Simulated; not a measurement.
# VCl₂O: which moments are parallel?

VCl₂O, orthorhombic, space group Immm (No. 71). Collinear spins, PBEsol+U. Red arrows stand for moments up, blue ones for moments down; the arrows' direction in space is only a way to draw them. Other atoms are drawn small. Thin lines mark a cell that repeats in the calculation.

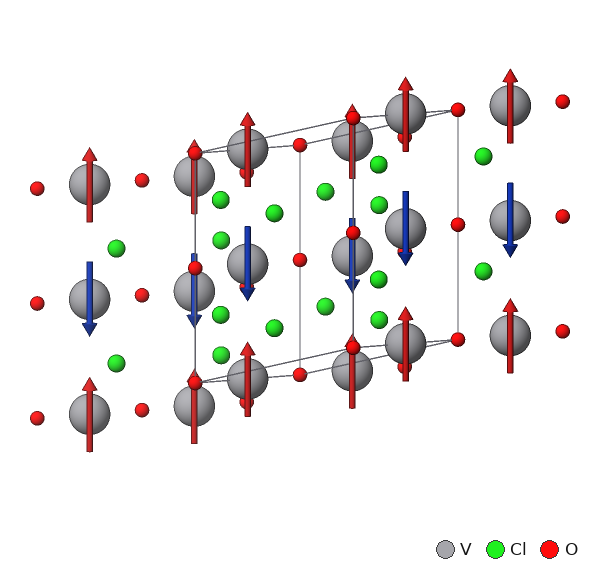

The V atoms carry 0.85 μB each, as the program attributes them to the atoms. Weaker moments, up to 0.13 μB on O, have no arrow. Counted once each, as many moments point up as down, so the order is antiferromagnetic; the picture shows some atoms more than once. Seen from any one V atom, both V at 3.52 Å are antiparallel; both V at 3.64 Å are parallel; all four V at 5.06 Å are antiparallel. Whether this order is the lowest in energy takes runs of other orders to tell.

Measured cost: 40 s on 4 threads of Arm Neoverse N1, shared host (SCF, PBEsol+U, spin-polarised, VCl2O, 8 atoms, k-mesh 10×5×10, cutoff 420 eV).
